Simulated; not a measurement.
# Atomic motion in the optical modes of KMgH₃

KMgH₃ (space group Pm3̄m, No. 221), a = 3.910 Å. Drawn are three of the zone-centre modes. The arrows give direction and relative size of each atom's displacement. Modes computed with LDA by linear response.

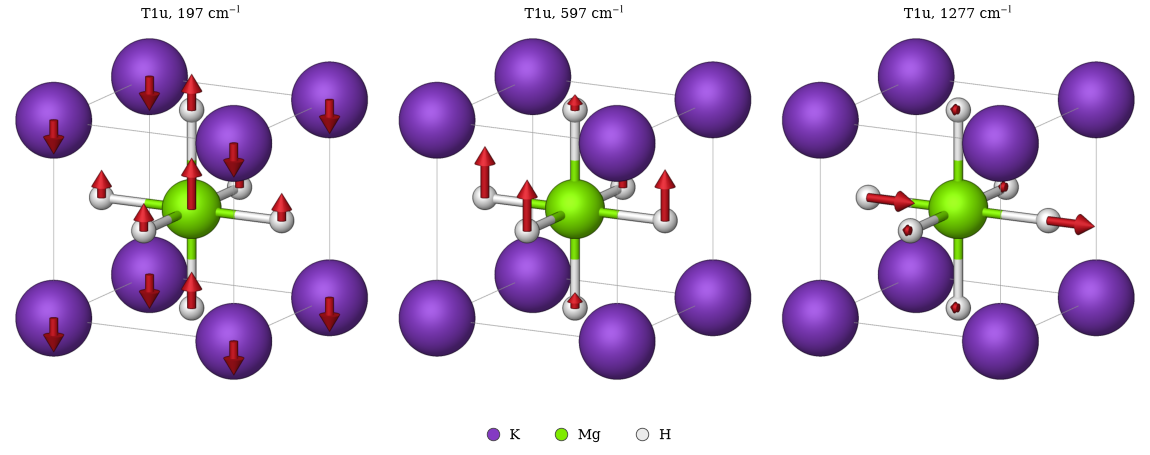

- The T1u mode at 197 cm⁻¹ is threefold, so the motion can also point elsewhere; in it Mg has 57 % of the kinetic energy.
- The T1u mode at 597 cm⁻¹ is threefold, so the motion can also point elsewhere; in it H has 94 % of the kinetic energy.
- The T1u mode at 1277 cm⁻¹ is threefold, so the motion can also point elsewhere; in it H has 99 % of the kinetic energy.
- The electric field that a polar vibration sets up near the zone centre splits off a longitudinal mode at a higher frequency, which isn't drawn here.

Measured cost: 36 s on 4 threads of Arm Neoverse V2, shared host (DFPT phonons, LDA, KMgH3, 5 atoms, k-mesh 6×6×6, cutoff 1142.9 eV).
